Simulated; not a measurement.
# Zr interstitial in ZrO₂: how the atoms around it move

A Zr interstitial in ZrO₂, a crystal with space group P2₁/c: charge state +2, in a supercell of 97 atoms. The atoms were relaxed with r²SCAN.

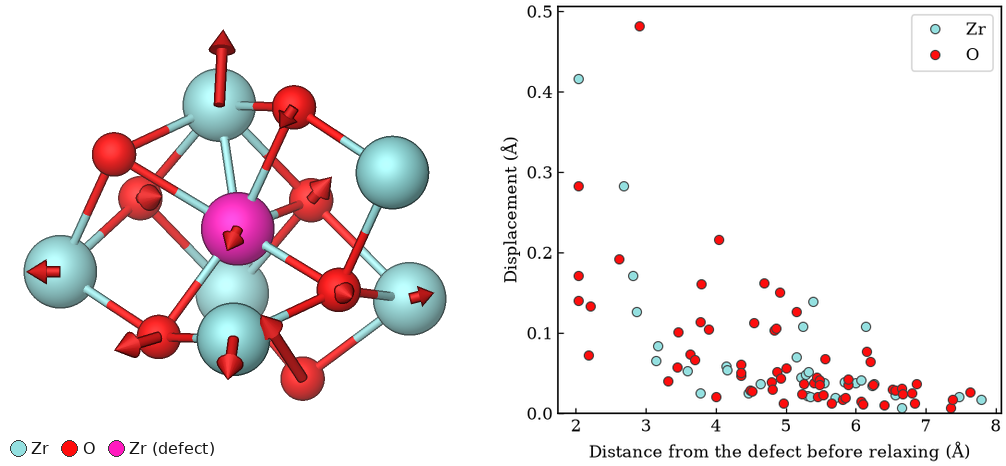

Left: the surroundings of the defect before relaxing, with arrows 3 times as long as the displacements. Right: how far each other atom moves.

The nearest neighbours of the Zr atom are one Zr and five O. Some of them move toward it and others away: Zr from 2.03 Å to 2.57 Å; O from 2.03–2.21 Å to 2.12–2.18 Å. Two O from farther out come as near as that, 2.40–2.48 Å away. Zr itself leaves the site's centre by 0.14 Å. The largest displacement of another atom is 0.48 Å; beyond 5.2 Å, half the shortest distance between a defect and its periodic image, no atom moves by more than 0.14 Å.

The run (relaxation of atoms, r2SCAN, Zr33O64, 97 atoms, charge +2, k-mesh 1×1×1, cutoff 500 eV) took 30 s on 1 × NVIDIA H100 80GB HBM3 with 6 threads of AMD EPYC 7R13 (Zen 3), shared host.
